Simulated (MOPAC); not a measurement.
# C7H14O2 (ethyl valerate): PM6-D3

What is the adiabatic ionisation energy of C7H14O2 (ethyl valerate) at PM6-D3? 

The calculation is run with MOPAC 23.2.5.

17 further runs of the same task are left out: 4 that didn't finish, 13 set aside as unsound or not needed.

**Measured values to compare with.**

CRC Handbook of Chemistry and Physics quotes, for the gas at 298.15 K: heat of formation -120.9 kcal/mol.

The results are compared with them further down.

### 1 The structure to begin with

C7H14O2 has 23 atoms, charge 0, and is taken as a singlet. SMILES: `CCCCC(=O)OCC`. All atoms were displaced at random from a relaxed shape. The run starts from this shape.

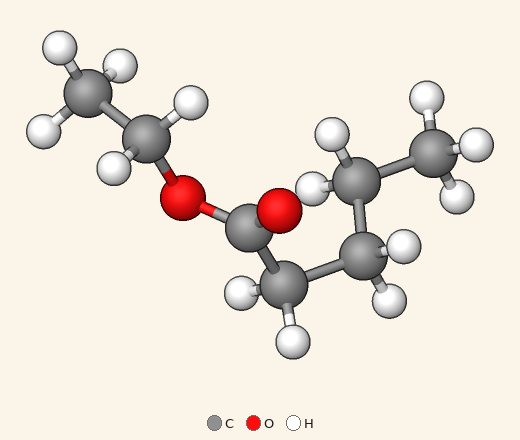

Viewed from a chosen angle; carbon grey, oxygen red, hydrogen white.

### 2 A geometry optimisation at PM6-D3

c7h14o2.mop reads:

```
pm6-d3 bonds mullik cycles=300 disp gnorm=0.05 singlet aux(precision=6) threads=1
ethyl valerate, PM6-D3

C     -1.861118 +1    -2.578657 +1    -0.816793 +1
C     -0.778648 +1    -1.552384 +1    -0.615523 +1
C     -0.502358 +1    -0.737200 +1    -1.822385 +1
C      0.646071 +1     0.249970 +1    -1.606979 +1
C      0.288360 +1     1.290079 +1    -0.557361 +1
O     -0.622218 +1     2.069470 +1    -0.640471 +1
O      1.089554 +1     1.189514 +1     0.483870 +1
C      0.818223 +1     2.029438 +1     1.598688 +1
C      1.518328 +1     1.468301 +1     2.830467 +1
H     -2.045274 +1    -3.176007 +1     0.093580 +1
H     -2.781626 +1    -2.101870 +1    -1.117037 +1
H     -1.576429 +1    -3.287355 +1    -1.601608 +1
H      0.164577 +1    -2.070032 +1    -0.285285 +1
H     -1.061430 +1    -0.898383 +1     0.232795 +1
H     -1.418209 +1    -0.187199 +1    -2.093764 +1
H     -0.262232 +1    -1.385666 +1    -2.657291 +1
H      0.820233 +1     0.806530 +1    -2.559928 +1
H      1.564037 +1    -0.249255 +1    -1.304863 +1
H     -0.238459 +1     2.115601 +1     1.717823 +1
H      1.227020 +1     3.040961 +1     1.382491 +1
H      1.136538 +1     0.447494 +1     3.022525 +1
H      2.581478 +1     1.406432 +1     2.680059 +1
H      1.316146 +1     2.101938 +1     3.692315 +1
```

Started as:

```console
$ mopac c7h14o2.mop
```

c7h14o2.out:

```text
MOPAC v23.2.5
PM6-D3 CALCULATION RESULTS

 *  PM6-D3     - CORRECT DISPERSION USING D3 METHOD
 *  SINGLET    - SPIN STATE DEFINED AS A SINGLET
 *  THREADS=1  - MULTI-THREADING NOT USED
 *  CYCLES=    - DO A MAXIMUM OF 300 STEPS
 *  GNORM      - EXIT WHEN GRADIENT NORM DROPS BELOW 0.050
 *  AUX        - OUTPUT AUXILIARY INFORMATION
 *  DISP       - PRINT DISPERSION AND HYDROGEN BOND ENERGIES
 *  BONDS      - FINAL BOND-ORDER MATRIX TO BE PRINTED
 *  MULLIK     - THE MULLIKEN ANALYSIS TO BE PERFORMED
pm6-d3 bonds mullik cycles=300 disp gnorm=0.05 singlet aux(precision=6) threads=1
 ethyl valerate, PM6-D3

   ATOM   CHEMICAL          X               Y               Z
  NUMBER   SYMBOL      (ANGSTROMS)     (ANGSTROMS)     (ANGSTROMS)

     1       C         -1.86111800  *  -2.57865700  *  -0.81679300  *
     2       C         -0.77864800  *  -1.55238400  *  -0.61552300  *
     3       C         -0.50235800  *  -0.73720000  *  -1.82238500  *
     4       C          0.64607100  *   0.24997000  *  -1.60697900  *
     5       C          0.28836000  *   1.29007900  *  -0.55736100  *
     6       O         -0.62221800  *   2.06947000  *  -0.64047100  *
     7       O          1.08955400  *   1.18951400  *   0.48387000  *
     8       C          0.81822300  *   2.02943800  *   1.59868800  *
     9       C          1.51832800  *   1.46830100  *   2.83046700  *
    10       H         -2.04527400  *  -3.17600700  *   0.09358000  *
    11       H         -2.78162600  *  -2.10187000  *  -1.11703700  *
    12       H         -1.57642900  *  -3.28735500  *  -1.60160800  *
    13       H          0.16457700  *  -2.07003200  *  -0.28528500  *
    14       H         -1.06143000  *  -0.89838300  *   0.23279500  *
    15       H         -1.41820900  *  -0.18719900  *  -2.09376400  *
    16       H         -0.26223200  *  -1.38566600  *  -2.65729100  *
    17       H          0.82023300  *   0.80653000  *  -2.55992800  *
    18       H          1.56403700  *  -0.24925500  *  -1.30486300  *
    19       H         -0.23845900  *   2.11560100  *   1.71782300  *
    20       H          1.22702000  *   3.04096100  *   1.38249100  *
    21       H          1.13653800  *   0.44749400  *   3.02252500  *
    22       H          2.58147800  *   1.40643200  *   2.68005900  *
    23       H          1.31614600  *   2.10193800  *   3.69231500  *

          CARTESIAN COORDINATES

    NO.       ATOM           X           Y           Z

     1         C         -1.8611     -2.5787     -0.8168
     2         C         -0.7786     -1.5524     -0.6155
     3         C         -0.5024     -0.7372     -1.8224
     4         C          0.6461      0.2500     -1.6070
     5         C          0.2884      1.2901     -0.5574
     6         O         -0.6222      2.0695     -0.6405
     7         O          1.0896      1.1895      0.4839
     8         C          0.8182      2.0294      1.5987
     9         C          1.5183      1.4683      2.8305
    10         H         -2.0453     -3.1760      0.0936
    11         H         -2.7816     -2.1019     -1.1170
    12         H         -1.5764     -3.2874     -1.6016
    13         H          0.1646     -2.0700     -0.2853
    14         H         -1.0614     -0.8984      0.2328
    15         H         -1.4182     -0.1872     -2.0938
    16         H         -0.2622     -1.3857     -2.6573
    17         H          0.8202      0.8065     -2.5599
    18         H          1.5640     -0.2493     -1.3049
    19         H         -0.2385      2.1156      1.7178
    20         H          1.2270      3.0410      1.3825
    21         H          1.1365      0.4475      3.0225
    22         H          2.5815      1.4064      2.6801
    23         H          1.3161      2.1019      3.6923

           Empirical Formula: C7 H14 O2  =    23 atoms

      MOLECULAR POINT GROUP   :   C1

 SINGLET STATE CALCULATION

      RHF CALCULATION, NO. OF DOUBLY OCCUPIED LEVELS = 27

          Geometry optimization using EF

          DIAGONAL MATRIX USED AS START HESSIAN

 CYCLE:     1 TIME:   0.008 TIME LEFT:  2.00D  GRAD.:   128.820 HEAT: -117.2754
 CYCLE:     2 TIME:   0.008 TIME LEFT:  2.00D  GRAD.:    63.009 HEAT: -121.9451
 CYCLE:     3 TIME:   0.008 TIME LEFT:  2.00D  GRAD.:    43.568 HEAT: -123.0787
 CYCLE:     4 TIME:   0.008 TIME LEFT:  2.00D  GRAD.:    34.371 HEAT: -123.5045
 CYCLE:     5 TIME:   0.008 TIME LEFT:  2.00D  GRAD.:    29.053 HEAT: -123.6712
 CYCLE:     6 TIME:   0.000 TIME LEFT:  2.00D  GRAD.:    16.412 HEAT: -123.9353
 CYCLE:     7 TIME:   0.008 TIME LEFT:  2.00D  GRAD.:    11.302 HEAT: -124.0370
 CYCLE:     8 TIME:   0.008 TIME LEFT:  2.00D  GRAD.:     8.024 HEAT: -124.0928
 CYCLE:     9 TIME:   0.008 TIME LEFT:  2.00D  GRAD.:    11.210 HEAT: -124.1084
 CYCLE:    10 TIME:   0.008 TIME LEFT:  2.00D  GRAD.:     8.554 HEAT: -124.1585
[... 267 lines of further cycles ...]
 CYCLE:   278 TIME:   0.000 TIME LEFT:  2.00D  GRAD.:     0.146 HEAT: -125.8830
 CYCLE:   279 TIME:   0.008 TIME LEFT:  2.00D  GRAD.:     0.083 HEAT: -125.8830
 CYCLE:   280 TIME:   0.000 TIME LEFT:  2.00D  GRAD.:     0.058 HEAT: -125.8829
 CYCLE:   281 TIME:   0.008 TIME LEFT:  2.00D  GRAD.:     0.121 HEAT: -125.8828
 CYCLE:   282 TIME:   0.008 TIME LEFT:  2.00D  GRAD.:     0.070 HEAT: -125.8829
 CYCLE:   283 TIME:   0.000 TIME LEFT:  2.00D  GRAD.:     0.207 HEAT: -125.8829
 CYCLE:   284 TIME:   0.008 TIME LEFT:  2.00D  GRAD.:     0.090 HEAT: -125.8830
 CYCLE:   285 TIME:   0.000 TIME LEFT:  2.00D  GRAD.:     0.057 HEAT: -125.8830
 CYCLE:   286 TIME:   0.008 TIME LEFT:  2.00D  GRAD.:     1.161 HEAT: -125.8795
 CYCLE:   287 TIME:   0.008 TIME LEFT:  2.00D  GRAD.:     0.044 HEAT: -125.8829

     GRADIENT =  0.04384 IS LESS THAN CUTOFF =  0.05000

 -------------------------------------------------------------------------------
 pm6-d3 bonds mullik cycles=300 disp gnorm=0.05 singlet aux(precision=6) threads=1
 ethyl valerate, PM6-D3

     GEOMETRY OPTIMISED USING EIGENVECTOR FOLLOWING (EF).
     SCF FIELD WAS ACHIEVED

                              PM6-D3 CALCULATION

          FINAL HEAT OF FORMATION =       -125.88290 KCAL/MOL =    -526.69404 KJ/MOL

          TOTAL ENERGY            =     -37634.25201 KCAL/MOL = ELECTRONIC ENERGY + CORE-CORE REPULSION
          ENERGY OF ATOMS         =      37514.73289 KCAL/MOL
                              SUM =       -119.51912 KCAL/MOL
          DISPERSION ENERGY       =         -6.36178 KCAL/MOL
          H-BOND ENERGY           =         -0.00199 KCAL/MOL
                              SUM =       -125.88290 KCAL/MOL = FINAL HEAT OF FORMATION

          TOTAL ENERGY            =      -1631.97563 EV
          ELECTRONIC ENERGY       =      -8197.48812 EV
          CORE-CORE REPULSION     =       6565.51249 EV
          COSMO AREA              =        180.66 SQUARE ANGSTROMS
          COSMO VOLUME            =        183.37 CUBIC ANGSTROMS

          GRADIENT NORM           =          0.04384          =       0.00914 PER ATOM
          IONIZATION POTENTIAL    =         10.738026 EV
          HOMO LUMO ENERGIES (EV) =        -10.738  0.870
          NO. OF FILLED LEVELS    =         27
          MOLECULAR WEIGHT        =        130.1864         POINT GROUP:  C1

          MOLECULAR DIMENSIONS (Angstroms)

            Atom       Atom       Distance
            H    19    H    12     7.18665
            H    23    H    17     5.55994
            H    15    H    13     2.96849

          SCF CALCULATIONS        =        317

          WALL-CLOCK TIME         =      1.484 SECONDS
          COMPUTATION TIME        =      1.467 SECONDS

   ATOM   CHEMICAL          X               Y               Z
  NUMBER   SYMBOL      (ANGSTROMS)     (ANGSTROMS)     (ANGSTROMS)

     1       C         -1.32104428  *  -2.64609765  *  -0.28085266  *
     2       C         -0.24736016  *  -1.59645880  *  -0.54916013  *
     3       C         -0.68048584  *  -0.61835570  *  -1.64999592  *
     4       C          0.33322868  *   0.51927909  *  -1.83282020  *
     5       C          0.29359260  *   1.43653171  *  -0.64106657  *
     6       O         -0.44893173  *   2.36309565  *  -0.41930663  *
     7       O          1.28407397  *   1.06407736  *   0.24114871  *
     8       C          1.37041133  *   1.77120268  *   1.51747238  *
     9       C          0.25020410  *   1.31237409  *   2.42870577  *
    10       H         -0.99868201  *  -3.35156661  *   0.49372273  *
    11       H         -2.25655405  *  -2.18861424  *   0.06228247  *
    12       H         -1.55120044  *  -3.22926000  *  -1.17983481  *
    13       H          0.70258030  *  -2.08885220  *  -0.83558443  *
    14       H         -0.01820622  *  -1.03771395  *   0.38315059  *
    15       H         -1.68024263  *  -0.19775942  *  -1.41682975  *
    16       H         -0.79840758  *  -1.15827118  *  -2.60984090  *
    17       H          0.09583260  *   1.10658286  *  -2.74451710  *
    18       H          1.35537565  *   0.10838636  *  -1.97586026  *
    19       H          1.33772920  *   2.85774982  *   1.32022862  *
    20       H          2.37263194  *   1.46150184  *   1.86413386  *
    21       H         -0.72827712  *   1.62961867  *   2.03481368  *
    22       H          0.22542632  *   0.21911003  *   2.51736949  *
    23       H          0.35278955  *   1.73135358  *   3.43602041  *

                             CARTESIAN COORDINATES

   1    C       -1.321044285    -2.646097647    -0.280852662
   2    C       -0.247360165    -1.596458800    -0.549160134
   3    C       -0.680485844    -0.618355704    -1.649995923
   4    C        0.333228683     0.519279086    -1.832820198
   5    C        0.293592603     1.436531712    -0.641066569
   6    O       -0.448931730     2.363095646    -0.419306629
   7    O        1.284073965     1.064077361     0.241148707
   8    C        1.370411327     1.771202685     1.517472383
   9    C        0.250204096     1.312374092     2.428705765
  10    H       -0.998682014    -3.351566606     0.493722731
  11    H       -2.256554048    -2.188614240     0.062282474
  12    H       -1.551200445    -3.229260002    -1.179834813
  13    H        0.702580300    -2.088852202    -0.835584432
  14    H       -0.018206221    -1.037713955     0.383150588
  15    H       -1.680242629    -0.197759421    -1.416829748
  16    H       -0.798407583    -1.158271175    -2.609840899
  17    H        0.095832599     1.106582857    -2.744517097
  18    H        1.355375646     0.108386361    -1.975860261
  19    H        1.337729196     2.857749820     1.320228622
  20    H        2.372631937     1.461501844     1.864133862
  21    H       -0.728277119     1.629618672     2.034813680
  22    H        0.225426320     0.219110034     2.517369493
  23    H        0.352789549     1.731353583     3.436020414

           Empirical Formula: C7 H14 O2  =    23 atoms

      MOLECULAR POINT GROUP   :   C1

                  EIGENVALUES
 -31.93618 -30.25115 -28.98988 -27.42244 -26.22588 -23.57987 -22.23977 -20.70706
 -19.82770 -17.75587 -16.71209 -16.42275 -15.73197 -14.96465 -14.86494 -14.69723
 -14.04170 -13.66849 -13.41759 -12.95388 -12.80537 -12.30796 -12.16468 -11.82954
 -11.55803 -11.20117 -10.73803   0.87000   1.46668   3.13098   3.56102   3.80765
   3.93503   4.15099   4.52199   4.67237   5.17256   5.25815   5.33466   5.47875
   5.63953   5.70052   5.80639   5.82839   5.86800   6.10963   6.18482   6.47407
   6.65840   6.79010

              NET ATOMIC CHARGES AND DIPOLE CONTRIBUTIONS

  ATOM NO.   TYPE          CHARGE      No. of ELECS.   s-Pop       p-Pop
    1          C          -0.464833        4.4648     1.08204     3.38280
    2          C          -0.228142        4.2281     1.08212     3.14602
    3          C          -0.228967        4.2290     1.08532     3.14365
    4          C          -0.394098        4.3941     1.10470     3.28940
    5          C           0.648297        3.3517     1.09962     2.25208
    6          O          -0.524027        6.5240     1.85034     4.67369
    7          O          -0.475392        6.4754     1.84989     4.62550
    8          C           0.050183        3.9498     1.10202     2.84780
    9          C          -0.525588        4.5256     1.08982     3.43577
   10          H           0.147461        0.8525     0.85254
   11          H           0.148846        0.8512     0.85115
   12          H           0.147126        0.8529     0.85287
   13          H           0.131509        0.8685     0.86849
   14          H           0.141853        0.8581     0.85815
   15          H           0.145459        0.8545     0.85454
   16          H           0.138790        0.8612     0.86121
   17          H           0.178025        0.8220     0.82197
   18          H           0.183800        0.8162     0.81620
   19          H           0.132418        0.8676     0.86758
   20          H           0.135579        0.8644     0.86442
   21          H           0.181022        0.8190     0.81898
   22          H           0.167030        0.8330     0.83297
   23          H           0.163648        0.8364     0.83635
 DIPOLE           X         Y         Z       TOTAL
 POINT-CHG.     0.957    -1.829     0.272     2.082
 HYBRID        -0.100     0.060     0.004     0.117
 SUM            0.856    -1.768     0.277     1.984

          ATOMIC ORBITAL ELECTRON POPULATIONS

     Atom    s        px        py        pz
    1  C   1.08204   1.10940   1.10739   1.16601
    2  C   1.08212   1.04947   1.02353   1.07302
    3  C   1.08532   1.05133   1.00123   1.09109
    4  C   1.10470   1.14780   1.07441   1.06719
    5  C   1.09962   0.70769   0.75445   0.78994
    6  O   1.85034   1.50581   1.40324   1.76463
    7  O   1.84989   1.59385   1.65950   1.37215
    8  C   1.10202   1.03501   1.03042   0.78237
    9  C   1.08982   1.12611   1.17972   1.12994
   10  H   0.85254
   11  H   0.85115
   12  H   0.85287
   13  H   0.86849
   14  H   0.85815
   15  H   0.85454
   16  H   0.86121
   17  H   0.82197
   18  H   0.81620
   19  H   0.86758
   20  H   0.86442
   21  H   0.81898
   22  H   0.83297
   23  H   0.83635

          BONDING CONTRIBUTION OF EACH M.O.

  1.4157  1.0727  1.9081  1.8477  1.8915  1.8249  1.9371  1.8115  1.4961  1.5957
  1.4338  1.5461  1.8053  1.7993  1.9033  1.8042  1.6659  1.6846  1.8535  1.8943
  1.6357  1.9542  1.7096  1.9773  1.7571  0.9698  0.9247 -1.9034 -1.9877 -2.0599
 -1.9702 -1.9388 -2.0147 -1.9901 -1.9767 -1.8995 -1.9432 -1.9443 -1.9495 -1.9697
 -1.9634 -1.9598 -1.9763 -1.9696 -1.9389 -2.0024 -1.9560 -1.9571 -1.9190 -1.9291

            (VALENCIES)   BOND ORDERS

     1  C     (3.931)     2  C 1.006    12  H 0.972    11  H 0.972    10  H 0.971

     2  C     (3.959)     1  C 1.006     3  C 1.001    13  H 0.973    14  H 0.968

     3  C     (3.951)     2  C 1.001     4  C 0.983    16  H 0.969    15  H 0.969

     4  C     (3.937)     3  C 0.983    18  H 0.952    17  H 0.950     5  C 0.944     6  O 0.051     7  O 0.024
                          8  C 0.021

     5  C     (3.763)     6  O 1.771     7  O 1.002     4  C 0.944    20  H 0.011

     6  O     (2.016)     5  C 1.771     7  O 0.164     4  C 0.051

     7  O     (2.116)     5  C 1.002     8  C 0.886     6  O 0.164     4  C 0.024     9  C 0.013

     8  C     (3.867)     9  C 1.006    19  H 0.968    20  H 0.963     7  O 0.886     4  C 0.021

     9  C     (3.911)     8  C 1.006    22  H 0.964    23  H 0.960    21  H 0.959     7  O 0.013

    10  H     (0.978)     1  C 0.971

    11  H     (0.978)     1  C 0.972

    12  H     (0.978)     1  C 0.972

    13  H     (0.983)     2  C 0.973

    14  H     (0.980)     2  C 0.968

    15  H     (0.979)     3  C 0.969

    16  H     (0.981)     3  C 0.969

    17  H     (0.968)     4  C 0.950

    18  H     (0.966)     4  C 0.952

    19  H     (0.982)     8  C 0.968

    20  H     (0.982)     8  C 0.963     5  C 0.011

    21  H     (0.967)     9  C 0.959

    22  H     (0.972)     9  C 0.964

    23  H     (0.973)     9  C 0.960

           MULLIKEN POPULATION ANALYSIS

        MULLIKEN POPULATIONS AND CHARGES

      NO.  ATOM   POPULATION      CHARGE
        1    C     4.594596     -0.594596
        2    C     4.303467     -0.303467
        3    C     4.306850     -0.306850
        4    C     4.501075     -0.501075
        5    C     3.311243      0.688757
        6    O     6.549995     -0.549995
        7    O     6.510899     -0.510899
        8    C     4.013800     -0.013800
        9    C     4.669357     -0.669357
       10    H     0.810680      0.189320
       11    H     0.808380      0.191620
       12    H     0.810440      0.189560
       13    H     0.828385      0.171615
       14    H     0.815987      0.184013
       15    H     0.811172      0.188828
       16    H     0.820037      0.179963
       17    H     0.773704      0.226296
       18    H     0.765539      0.234461
       19    H     0.824361      0.175639
       20    H     0.822350      0.177650
       21    H     0.769184      0.230816
       22    H     0.786304      0.213696
       23    H     0.792196      0.207804

 *                    *
 * JOB ENDED NORMALLY *
 *                    *

 TOTAL JOB TIME:             1.48 SECONDS

 == MOPAC DONE ==
```

Wall time 1.6 s (1 thread of Arm Neoverse V1, shared host).

The path in brief:

```tsv
step	energy from the first frame kept (eV)	largest force (eV/Å)
0	0.0000	2.7599
12	-0.3005	0.1543
24	-0.3076	0.0306
36	-0.3083	0.0122
48	-0.3093	0.0175
60	-0.3097	0.0066
72	-0.3098	0.0034
84	-0.3101	0.0061
96	-0.3103	0.0160
108	-0.3105	0.0051
120	-0.3125	0.1010
132	-0.3147	0.0215
144	-0.3155	0.0078
156	-0.3159	0.0056
168	-0.3160	0.0064
180	-0.3182	0.1151
192	-0.3233	0.0780
204	-0.3358	0.1062
216	-0.3599	0.0367
228	-0.3672	0.0399
240	-0.3695	0.0592
252	-0.3728	0.0228
264	-0.3732	0.0170
276	-0.3732	0.0114
286	-0.3733	0.0010
```

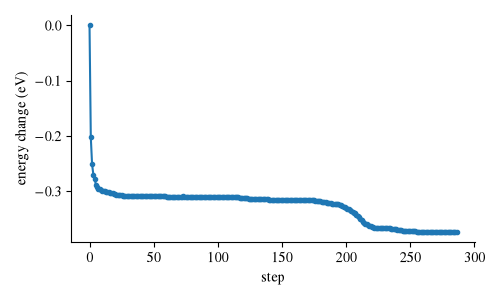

Energy along the run.

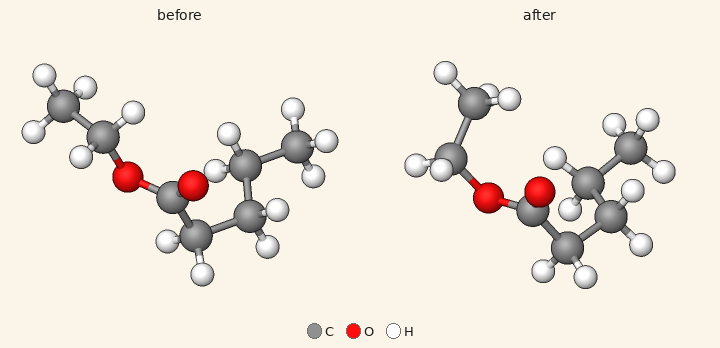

Before and after, at one scale.

After the run. Some bond lengths: C1–C2 1.525 Å, C2–C3 1.535 Å, C3–C4 1.535 Å, C4–C5 1.504 Å, C5–O6 1.208 Å, C5–O7 1.378 Å, O7–C8 1.462 Å, C8–C9 1.515 Å, C1–H10 1.096 Å, C1–H11 1.096 Å, C1–H12 1.096 Å, C2–H13 1.108 Å, C2–H14 1.111 Å, C3–H15 1.109 Å, C3–H16 1.108 Å, C4–H17 1.110 Å. Some angles: C1–C2–C3 111.5°, C2–C3–C4 111.8°, C3–C4–C5 109.9°, C4–C5–O6 129.0°, C4–C5–O7 108.9°, O6–C5–O7 122.1°, C5–O7–C8 118.1°, O7–C8–C9 109.6°, C1–C2–H13 110.1°, C1–C2–H14 110.1°.

[end of part 1 of 2]
